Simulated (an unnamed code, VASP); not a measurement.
# Cross-check of InSe between VASP and the unnamed code, part 2 of 3

Wanted: the spread between two codes on one cell, functional and k mesh.

VASP 6.6.1 and the unnamed code.

So far. Step 3 (VASP: band structure, LDA): The run ends at a pressure of -1.06 GPa, with forces up to 0.26 eV/Å.

The database entry behind the starting cell differs from later determinations by our own check (c about 1.5 % long), so it need not match the best structure at ambient conditions.

## Step 4: Side by side

Known differences besides the PAW data sets themselves: the two LDA forms differ slightly; the data sets hold 58 valence electrons in the unnamed code (default PAW (the set named soft_2) files) and 38 in VASP; the cutoff is 420 eV in the unnamed code and 400 eV in VASP; the unnamed code makes its cores anew for this functional, VASP keeps those of its PBE data sets. Total energies have different zeros and are not compared.

Compared:

| quantity | unnamed code | VASP | difference |
| --- | --- | --- | --- |
| pressure (GPa) | -1.26 | -1.06 | -0.20 |
| gap over the path points (eV) | 0.210 | 0.221 | -0.011 |

Forces (eV/Å; atoms numbered as in POSCAR):

| atom | unnamed code x, y, z | VASP x, y, z |
| --- | --- | --- |
| In1 | 0.000, 0.000, 0.208 | 0.000, 0.000, 0.240 |
| In2 | 0.000, 0.000, -0.223 | 0.000, 0.000, -0.256 |
| Se3 | 0.000, 0.000, 0.071 | 0.000, 0.000, 0.027 |
| Se4 | 0.000, 0.000, -0.056 | 0.000, 0.000, -0.011 |

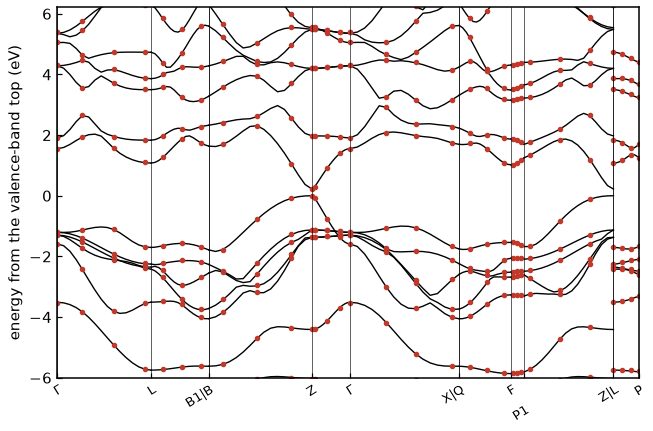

Bands from VASP (lines) and levels from the unnamed code (dots). Dots without a line are higher empty bands that the VASP plot leaves out.

Levels at points of the path, from each program's valence-band top (eV; 4 filled, then empty):

| k (reciprocal lattice) | unnamed code | VASP |
| --- | --- | --- |
| 0.000 0.000 0.000 | -1.29 -1.29 -1.19 -1.19 1.56 1.91 4.30 | -1.30 -1.30 -1.21 -1.21 1.55 1.91 4.29 |
| 0.133 0.000 0.000 | -1.72 -1.51 -1.38 -1.12 1.93 2.65 3.56 | -1.74 -1.53 -1.40 -1.13 1.94 2.64 3.55 |
| 0.300 0.000 0.000 | -2.10 -2.04 -1.91 -1.11 1.58 1.95 3.73 | -2.11 -2.05 -1.92 -1.11 1.57 1.96 3.71 |
| 0.467 0.000 0.000 | -2.38 -2.33 -2.23 -1.68 1.10 1.83 3.52 | -2.38 -2.35 -2.24 -1.69 1.09 1.83 3.50 |
| 0.500 0.036 -0.036 | -2.69 -2.46 -2.22 -1.64 1.27 1.97 3.59 | -2.70 -2.47 -2.23 -1.65 1.26 1.97 3.57 |
| 0.500 0.096 -0.096 | -3.39 -2.94 -2.13 -1.57 1.88 2.21 3.25 | -3.41 -2.95 -2.14 -1.57 1.87 2.22 3.24 |
| 0.500 0.155 -0.155 | -3.73 -2.69 -2.18 -1.69 1.75 2.27 3.17 | -3.76 -2.70 -2.19 -1.69 1.74 2.28 3.16 |
| 0.778 0.500 0.222 | -3.42 -2.50 -2.47 -1.77 1.69 2.40 3.58 | -3.44 -2.51 -2.48 -1.78 1.68 2.41 3.57 |
| 0.671 0.500 0.329 | -2.95 -2.57 -2.21 -0.78 2.30 2.61 3.96 | -2.97 -2.59 -2.23 -0.78 2.31 2.61 3.94 |
| 0.564 0.500 0.436 | -1.93 -1.53 -1.27 -0.08 1.05 2.57 3.70 | -1.95 -1.54 -1.28 -0.08 1.06 2.56 3.69 |

The forces differ by 22 meV/Å r.m.s., which is 22.1 % of the r.m.s. force of 0.10 eV/Å (both taken over all components). Among the levels compared (up to four filled and three empty ones at each point), filled levels agree within 23 meV and empty ones within 21 meV.

## Step 5: Looking for the cause

The difference is large enough to ask for its cause, so further runs change the set-up of one program at a time, as the table lists.

```csv
run,r.m.s. force difference (meV/Å)
as above,22
"cores kept as stored, as VASP does, whose cores stay as stored",19
The unnamed code's all-electron LAPW method,22
The unnamed code's larger PAW set (cutoff 620 eV),22
norm-conserving potentials (cutoff 1170 eV),24
```

Wall times of the further runs, in the table's order: the unnamed code 11 s, the unnamed code 65 s, the unnamed code 29 s and the unnamed code 36 s, on 2 threads of Arm Neoverse N1, shared host.

## Step 6: VASP: band structure, BLYP

The same path points are solved in both programs, so levels can be compared one by one.

INCAR reads:

```
SYSTEM = InSe
PREC = Accurate
ENCUT = 400
EDIFF = 1E-06
NELM = 100
ISMEAR = 0
SIGMA = 0.02
LREAL = .FALSE.
ALGO = Normal
GGA = B5
ALDAX = 1
AGGAX = 1
AGGAC = 1
ALDAC = 0
NBANDS = 33
LORBIT = 11
LWAVE = .FALSE.
LCHARG = .FALSE.
KPAR = 8
```

POSCAR reads:

```
InSe
1.0
    2.0000000000      1.1547005384      8.4400000000
   -2.0000000000      1.1547005384      8.4400000000
    0.0000000000     -2.3094010768      8.4400000000
In Se
2 2
Direct
    0.0000000000      0.0000000000      0.0000000000
    0.1114000000      0.1114000000      0.1114000000
    0.6165000000      0.6165000000      0.6165000000
    0.8281000000      0.8281000000      0.8281000000
```

KPOINTS reads:

```
Automatic mesh
0
Gamma
4 4 4
0 0 0
```

KPOINTS_OPT reads:

```
Line mode
16
Line-mode
Reciprocal
  0.00000000   0.00000000   0.00000000 GAMMA
  0.50000000   0.00000000   0.00000000 L

  0.50000000   0.00000000   0.00000000 L
  0.50000000   0.17914517  -0.17914517 B1

  0.82085483   0.50000000   0.17914517 B
  0.50000000   0.50000000   0.50000000 Z

  0.50000000   0.50000000   0.50000000 Z
  0.00000000   0.00000000   0.00000000 GAMMA

  0.00000000   0.00000000   0.00000000 GAMMA
  0.33957259   0.00000000  -0.33957259 X

  0.66042741   0.33957259   0.00000000 Q
  0.50000000   0.50000000   0.00000000 F

  0.50000000   0.50000000   0.00000000 F
  0.66042741   0.66042741   0.17914517 P1

  0.66042741   0.66042741   0.17914517 P1
  0.50000000   0.50000000   0.50000000 Z

  0.50000000   0.00000000   0.00000000 L
  0.82085483   0.33957259   0.33957259 P
```

The projector-augmented-wave data sets are In_d and Se (PBE family, release 64).

On the command line:

```
$ mpirun -np 8 vasp_std
```

Numbers of over 12 decimals in the logs are rounded to 6 here.

The program printed:

```text
[banner, memory and clock lines left out]
running    8 mpi-ranks, on    1 nodes
[...]
[... a notice as in an earlier step ...]

 [... a notice as in an earlier step ...]

 LDA part: xc-table for (Slater(with rela. corr.)+VWN5), standard interpolation
 POSCAR, INCAR and KPOINTS ok, starting setup
[...]
entering main loop
       N       E                     dE             d eps       ncg     rms          rms(c)
DAV:   1     0.325717483435E+03    0.32572E+03   -0.14256E+04   866   0.106E+03
DAV:   2     0.262098276965E+02   -0.29951E+03   -0.28431E+03   882   0.309E+02
DAV:   3    -0.107571158794E+02   -0.36967E+02   -0.36384E+02  1045   0.119E+02
DAV:   4    -0.123471079195E+02   -0.15900E+01   -0.15863E+01  1028   0.262E+01
[...]
DAV:  11    -0.117796494381E+02   -0.79623E-04   -0.15432E-04  1079   0.720E-02    0.377E-02
DAV:  12    -0.117796421428E+02    0.72952E-05   -0.17805E-05  1161   0.266E-02    0.150E-02
DAV:  13    -0.117796430345E+02   -0.89166E-06   -0.48566E-06   923   0.113E-02
   1 F= -.11779643E+02 E0= -.11779643E+02  d E =-.440161E-17
 Start KPOINTS_OPT (optional k-point list driver)
k-point batch [1-13\144]
       N       E                     dE             ncg
DAV:   1     0.169646662555E+04   -0.33159E+04      866
DAV:   2    -0.222029811067E+04   -0.39168E+04      882
DAV:   3    -0.272168891474E+04   -0.50139E+03     1066
DAV:   4    -0.274382843665E+04   -0.22140E+02     1004
DAV:   5    -0.274485404100E+04   -0.10256E+01     1348
DAV:   6    -0.274486875627E+04   -0.14715E-01     1068
DAV:   7    -0.274486961827E+04   -0.86200E-03     1340
DAV:   8    -0.274486963340E+04   -0.15128E-04     1124
DAV:   9    -0.274486963378E+04   -0.38547E-06      732
[...]
k-point batch [144-144\144]
       N       E                     dE             ncg
DAV:   1     0.123076757215E+05   -0.89330E+03       66
DAV:   2     0.120195842938E+05   -0.28809E+03       74
DAV:   3     0.119827483091E+05   -0.36836E+02       83
DAV:   4     0.119810981851E+05   -0.16501E+01       76
DAV:   5     0.119810113046E+05   -0.86881E-01      116
DAV:   6     0.119810106646E+05   -0.64001E-03       76
DAV:   7     0.119810106247E+05   -0.39839E-04      108
DAV:   8     0.119810106238E+05   -0.93968E-06       68
```

Hardware: 8 MPI ranks of Intel Xeon 6975P-C (Granite Rapids), shared host.

Parts of OUTCAR (step 6):

```text
  Total        5.0244272      5.0244272      3.0936497      0.0000000     -0.0000000      0.0000000
  in kB       68.8341701     68.8341701     42.3827035      0.0000000     -0.0000000      0.0000000
  external PRESSURE =      60.0170146 kB  Pullay stress =       0.0000000 kB

 POSITION                                       TOTAL-FORCE (eV/Angst)
 -----------------------------------------------------------------------------------
      0.00000      0.00000      0.00000         0.000000     -0.000000      0.440508
      0.00000      0.00000      2.82065         0.000000     -0.000000     -0.449546
      0.00000      0.00000     15.60978         0.000000      0.000000     -0.435062
      0.00000      0.00000     20.96749         0.000000      0.000000      0.444099
 -----------------------------------------------------------------------------------
    total drift:                               -0.000000     -0.000000     -0.000521

  FREE ENERGIE OF THE ION-ELECTRON SYSTEM (eV)
  ---------------------------------------------------
  free  energy   TOTEN  =       -11.7796430345 eV

  energy  without entropy=      -11.7796430345  energy(sigma->0) =      -11.77964303

[... 2 parts as in an earlier step ...]

[... 1 further part left out ...]
[key lines of the parts left out:]
E-fermi :   4.6322
```

The run ends at a pressure of 6.00 GPa, with forces up to 0.45 eV/Å.

## Step 7: unnamed code: band structure, BLYP

The same cell, functional (in two slightly different forms), mesh and smearing now go to the unnamed code, which takes its cutoff from its data sets.

input.yaml reads:

```yaml
crystal:
  lattice:
    - [2.0, 1.1547005384, 8.44]
    - [-2.0, 1.1547005384, 8.44]
    - [0.0, -2.3094010768, 8.44]
  atoms:
    - { symbol: In, position: [0.0, 0.0, 0.0] }
    - { symbol: In, position: [0.1114, 0.1114, 0.1114] }
    - { symbol: Se, position: [0.6165, 0.6165, 0.6165] }
    - { symbol: Se, position: [0.8281, 0.8281, 0.8281] }
hamiltonian:
  xc: blyp
  pseudopotentials: { kind: paw }
kpoints:
  mp_grid: { grid: [4, 4, 4] }
  band_path:
    path:
      - [0.0, 0.0, 0.0]
      - [0.13333, 0.0, 0.0]
      - [0.3, 0.0, 0.0]
      - [0.46667, 0.0, 0.0]
      - [0.5, 0.03583, -0.03583]
      - [0.5, 0.09554, -0.09554]
      - [0.5, 0.15526, -0.15526]
      - [0.77807, 0.5, 0.22193]
      - [0.67112, 0.5, 0.32888]
      - [0.56417, 0.5, 0.43583]
      - [0.5, 0.5, 0.5]
      - [0.46667, 0.46667, 0.46667]
      - [0.3, 0.3, 0.3]
      - [0.13333, 0.13333, 0.13333]
      - [0.0, 0.0, 0.0]
      - [0.11319, 0.0, -0.11319]
      - [0.20374, 0.0, -0.20374]
      - [0.31693, 0.0, -0.31693]
      - [0.62834, 0.37166, 0.0]
      - [0.57487, 0.42513, 0.0]
      - [0.52139, 0.47861, 0.0]
      - [0.52139, 0.52139, 0.02389]
      - [0.57487, 0.57487, 0.0836]
      - [0.62834, 0.62834, 0.14332]
      - [0.64973, 0.64973, 0.20054]
      - [0.59626, 0.59626, 0.30749]
      - [0.54278, 0.54278, 0.41444]
      - [0.5, 0.0, 0.0]
      - [0.60695, 0.11319, 0.11319]
      - [0.7139, 0.22638, 0.22638]
      - [0.82085, 0.33957, 0.33957]
    npoints: 1
scf:
  occupations: { method: gaussian, width: 0.02 }
  n_extra_bands: 8
output:
  forces: true
  stress: true
  eigenvalues: true
  write_density: true
  write_potential: true
  elf: true
  volumetric_format: npy
```

On the command line:

```
$ dft run input.yaml --threads 2 --pin off --max-ram 4608MiB --backend cpu --events-out ev --progress --plain --runs-dir out
```

The program printed:

```text
[...]
Crystal: 4 atoms, lattice volume = 116.948 Å³
Basis set: ecut = 420 eV, 2309 PW (Γ), FFT grids on a1−a2, a2, −a2+a3, exchange–correlation on 54×120×54 points (8 copies of the dense FFT grid, shifted against one another)
Bands: 37, of which v1, the nominal top of the filled ones, is band 29 counted from 1 (28 counted from 0)
Symmetry: 6 space group operations
[...]
k-point 0: bands = [... 25 lower, 6.3868, 6.3868, 6.4792, 6.4792, 9.3154, 9.8119, 12.0311, 12.0311, ... 4 higher]
  k-point 1: bands = [... 25 lower, 5.6555, 5.8055, 5.9399, 6.6587, 9.6648, 9.8613, 11.7943, 11.9452, ... 4 higher]
  k-point 2: bands = [... 25 lower, 5.3043, 5.3656, 5.4647, 6.0005, 8.9399, 9.6024, 11.3811, 11.7397, ... 4 higher]
  k-point 12: bands = [... 25 lower, 6.3180, 6.5545, 6.5545, 7.6701, 8.0403, 9.8752, 11.9511, 11.9511, ... 4 higher]
[key lines of the parts left out:]
SCF converged after 7 iterations
Free energy (F): -22189.974014 eV
Fermi energy:    7.855211 eV
P = ⅓ Tr σ = 5.8612 GPa (58.612 kbar)
```

Run time: 11 s. Hardware: 2 threads of Arm Neoverse N1, shared host; peak memory 0.38 GiB.

## Step 8: Side by side

What differs besides the data sets and the points named for the pairs above, as far as they apply: VASP leaves aspherical gradient terms in its spheres out (LASPH is not set), the unnamed code keeps them; VASP's log shows a relativistic correction to its local exchange, the unnamed code's none. Total energies have different zeros and are not compared.

Both answers:

| quantity | unnamed code | VASP | difference |
| --- | --- | --- | --- |
| pressure (GPa) | 5.86 | 6.00 | -0.14 |
| gap over the path points (eV) | 0.370 | 0.384 | -0.014 |

Forces (eV/Å; atoms numbered as in POSCAR):

```
atom       unnamed x, y, z          VASP x, y, z
 In1   0.000, 0.000, 0.417   0.000, 0.000, 0.441
 In2  0.000, 0.000, -0.425  0.000, 0.000, -0.450
 Se3  0.000, 0.000, -0.405  0.000, 0.000, -0.435
 Se4   0.000, 0.000, 0.414   0.000, 0.000, 0.444
```

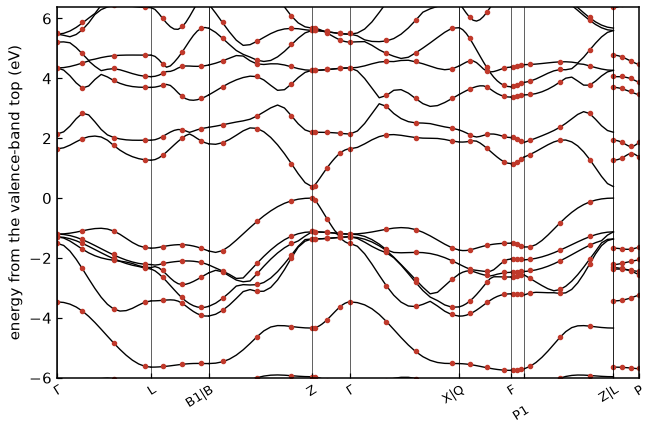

Bands from VASP (lines) and levels from the unnamed code (dots). Dots without a line are higher empty bands that the VASP plot leaves out.

Levels at points of the path, from each program's valence-band top (eV; 4 filled, then empty):

```
k (reciprocal lattice)                                 unnamed                                    VASP
     0.000 0.000 0.000  -1.28 -1.28 -1.19 -1.19 1.65 2.14 4.36  -1.29 -1.29 -1.20 -1.20 1.65 2.14 4.35
     0.133 0.000 0.000  -1.69 -1.50 -1.38 -1.09 1.98 2.84 3.68  -1.71 -1.51 -1.39 -1.09 1.98 2.84 3.68
     0.300 0.000 0.000  -2.07 -2.01 -1.88 -1.10 1.77 2.02 3.94  -2.08 -2.03 -1.90 -1.10 1.76 2.03 3.93
     0.467 0.000 0.000  -2.33 -2.30 -2.20 -1.65 1.28 1.93 3.71  -2.33 -2.31 -2.21 -1.65 1.28 1.93 3.70
    0.500 0.036 -0.036  -2.64 -2.41 -2.18 -1.62 1.43 2.05 3.79  -2.65 -2.43 -2.19 -1.62 1.43 2.06 3.77
    0.500 0.096 -0.096  -3.31 -2.88 -2.10 -1.55 2.00 2.28 3.41  -3.33 -2.89 -2.10 -1.55 2.00 2.29 3.40
    0.500 0.155 -0.155  -3.64 -2.64 -2.15 -1.67 1.92 2.30 3.33  -3.65 -2.64 -2.15 -1.68 1.91 2.32 3.33
     0.778 0.500 0.222  -3.33 -2.46 -2.43 -1.75 1.86 2.44 3.72  -3.35 -2.46 -2.44 -1.75 1.85 2.45 3.72
     0.671 0.500 0.329  -2.88 -2.52 -2.17 -0.78 2.31 2.75 4.07  -2.89 -2.53 -2.18 -0.78 2.33 2.74 4.06
     0.564 0.500 0.436  -1.89 -1.51 -1.26 -0.09 1.14 2.76 3.82  -1.91 -1.53 -1.27 -0.09 1.15 2.75 3.81
```

The forces differ by 16 meV/Å r.m.s., which is 6.2 % of the r.m.s. force of 0.26 eV/Å (both taken over all components). Among the levels compared (up to four filled and three empty ones at each point), filled levels agree within 18 meV and empty ones within 16 meV.

## Step 9: What moves the difference

The difference is large enough to ask for its cause, so further runs change the set-up of one program at a time, as the table lists.

```csv
run,r.m.s. force difference (% of the r.m.s. force)
as above,6.2
"cores kept as stored, as VASP does",6.0
The unnamed code's all-electron LAPW method,6.3
The unnamed code's larger PAW set (cutoff 620 eV),6.3
norm-conserving potentials (cutoff 1170 eV),15
```

Wall times of the further runs, in the table's order: the unnamed code 12 s, the unnamed code 70 s, the unnamed code 28 s and the unnamed code 45 s, on 2 threads of Arm Neoverse N1, shared host.

## Step 10: unnamed code: band structure, PBEsol, spin-orbit coupling

The same path points are solved in both programs, so levels can be compared one by one.

Changes to input.yaml since step 7:

```diff
@@ -11,6 +11,9 @@
 hamiltonian:
-  xc: blyp
-  pseudopotentials: { kind: paw }
+  xc: pbesol
+  pseudopotentials: { kind: paw_fr }
+magnetization:
+  noncollinear: true
+  spin_orbit: true
 kpoints:
-  mp_grid: { grid: [4, 4, 4] }
+  mp_grid: { grid: [5, 5, 5] }
   band_path:
@@ -51,3 +54,3 @@
   occupations: { method: gaussian, width: 0.02 }
-  n_extra_bands: 8
+  n_extra_bands: 16
 output:
```

The program printed:

```text
[...]
non-collinear run that drives no moment, with spin-orbit: no starting moment large enough to seed its density (crystal.atoms[].spin), no starting occupations that ask for one, no magnetisation constraint and no magnetic field, so the semilocal B_xc is pinned to zero
Crystal: 4 atoms, lattice volume = 116.948 Å³
[...]
k-point 0: bands = [... 54 lower, 5.9868, 5.9868, 6.0845, 6.0845, 8.7847, 8.7847, 9.1353, 9.1353, ... 12 higher]
  k-point 1: bands = [... 54 lower, 5.5605, 5.5715, 6.1352, 6.1416, 9.2616, 9.2631, 9.5675, 9.5823, ... 12 higher]
  k-point 2: bands = [... 54 lower, 5.0502, 5.0518, 5.6687, 5.6822, 8.3807, 8.3981, 9.0642, 9.0880, ... 12 higher]
  k-point 18: bands = [... 54 lower, 5.6266, 5.6308, 6.7859, 6.7919, 8.9739, 8.9771, 9.8027, 9.8037, ... 12 higher]
[key lines of the parts left out:]
SCF converged after 10 iterations
Magnetization: |M| = 0.0000 μB,  M = (+0.0000, +0.0000, +0.0000) μB
Free energy (F): -21905.206637 eV
Fermi energy:    7.326874 eV
P = ⅓ Tr σ = 0.2022 GPa (2.022 kbar)
```

Elapsed: 96 s, on 2 threads; peak memory 0.87 GiB; 3.2 min of CPU time.

## Step 11: VASP: band structure, PBEsol, spin-orbit coupling

The same cell, functional, mesh and smearing now go to VASP, with its own data sets and cutoff.

INCAR reads:

```
SYSTEM = InSe
PREC = Accurate
ENCUT = 400
EDIFF = 1E-06
NELM = 100
ISMEAR = 0
SIGMA = 0.02
LREAL = .FALSE.
ALGO = Normal
GGA = PS
LNONCOLLINEAR = .TRUE.
MAGMOM = 0 0 0 0 0 0 0 0 0 0 0 0
NBANDS = 50
GGA_COMPAT = .FALSE.
LASPH = .TRUE.
LSORBIT = .TRUE.
LORBIT = 11
LWAVE = .FALSE.
LCHARG = .FALSE.
KPAR = 8
```

POSCAR is that of step 6.

KPOINTS reads:

```
Automatic mesh
0
Gamma
5 5 5
0 0 0
```

KPOINTS_OPT is that of step 6.

On the command line:

```
$ mpirun -np 8 vasp_ncl
```

The program printed:

```text
[banner, memory and clock lines left out]
running    8 mpi-ranks, on    1 nodes
[...]
[... a notice as in an earlier step ...]

 [... a notice as in an earlier step ...]

 LDA part: xc-table for (Slater+PW92), standard interpolation
 POSCAR, INCAR and KPOINTS ok, starting setup
[...]
entering main loop
       N       E                     dE             d eps       ncg     rms          rms(c)
DAV:   1     0.354742887639E+03    0.35474E+03   -0.14401E+04  3500   0.140E+03
DAV:   2     0.370477540517E+02   -0.31770E+03   -0.30614E+03  3540   0.393E+02
DAV:   3    -0.126516099030E+02   -0.49699E+02   -0.47883E+02  4168   0.175E+02
DAV:   4    -0.160028153755E+02   -0.33512E+01   -0.33189E+01  4286   0.450E+01
[...]
DAV:  12    -0.156833903164E+02   -0.22810E-04   -0.44169E-05  4896   0.459E-02    0.295E-02
DAV:  13    -0.156833952667E+02   -0.49504E-05   -0.80578E-06  3860   0.214E-02    0.129E-02
DAV:  14    -0.156833957951E+02   -0.52843E-06   -0.28873E-06  3560   0.101E-02
   1 F= -.15683396E+02 E0= -.15683396E+02  d E =-.342530E-22  mag=     0.0000    -0.0000    -0.0000
 Start KPOINTS_OPT (optional k-point list driver)
k-point batch [1-35\144]
       N       E                     dE             ncg
DAV:   1     0.459425626086E+04   -0.22493E+05     3500
DAV:   2    -0.638382320257E+04   -0.10978E+05     3556
DAV:   3    -0.810105567572E+04   -0.17172E+04     4090
DAV:   4    -0.821261308766E+04   -0.11156E+03     4224
[...]
DAV:   8    -0.821778790201E+04   -0.13235E-03     5406
DAV:   9    -0.821778790652E+04   -0.45091E-05     3296
DAV:  10    -0.821778790703E+04   -0.50798E-06     2654
[...]
k-point batch [141-144\144]
       N       E                     dE             ncg
DAV:   1     0.236690078531E+05   -0.34864E+04      400
DAV:   2     0.224321690191E+05   -0.12368E+04      408
DAV:   3     0.222472526679E+05   -0.18492E+03      464
DAV:   4     0.222350047264E+05   -0.12248E+02      454
DAV:   5     0.222344183607E+05   -0.58637E+00      592
DAV:   6     0.222344062801E+05   -0.12081E-01      600
DAV:   7     0.222344057574E+05   -0.52266E-03      616
DAV:   8     0.222344057461E+05   -0.11337E-04      600
DAV:   9     0.222344057456E+05   -0.50972E-06      368
```

[end of part 2 of 3]

[Lines on the potential files, build, host, timing and source positions are cut from VASP's logs without a mark.]

[Logs are printed without paths, hosts, clocks, repeated set-up lines and the standing remarks that a program may print on its own settings, such as how far it seeks lower states.]

[Hosts, paths, dates, database ids (printed as entryN), source tags and the programs' standing remarks are cut or masked in the printed files.]
